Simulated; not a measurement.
# CaCr₂O₄: which moments are parallel?

CaCr₂O₄ (space group Pmmn, No. 59). Collinear spins, PBEsol+U. Red arrows stand for moments up, blue ones for moments down; the arrows' direction in space is only a way to draw them. Other atoms are drawn small. Thin lines mark a cell that repeats in the calculation.

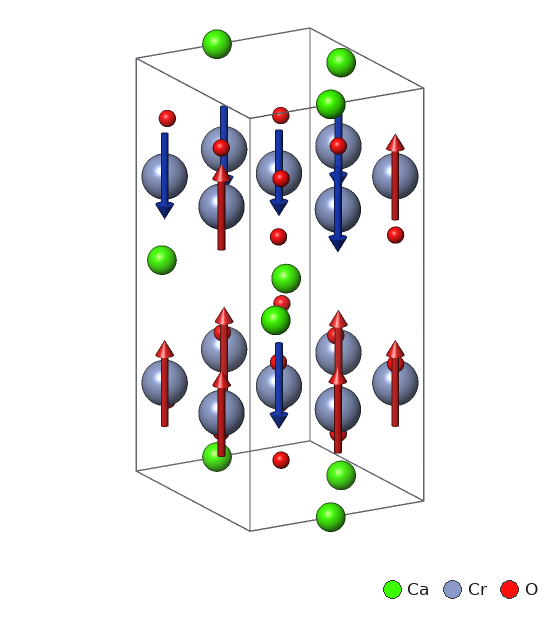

The Cr atoms carry 2.36 to 2.43 μB each, as the program attributes them to the atoms. Counted once each, as many moments point up as down, so the order is antiferromagnetic; the picture shows some atoms more than once. One run doesn't tell whether another order has a lower energy.

The run (SCF, PBEsol+U, spin-polarised, CaCr2O4, 28 atoms, k-mesh 4×2×6, cutoff 420 eV) took 3.6 s on 1 × NVIDIA GB200 (shared by up to 2 runs) with 32 threads of Arm Neoverse V2, shared host.
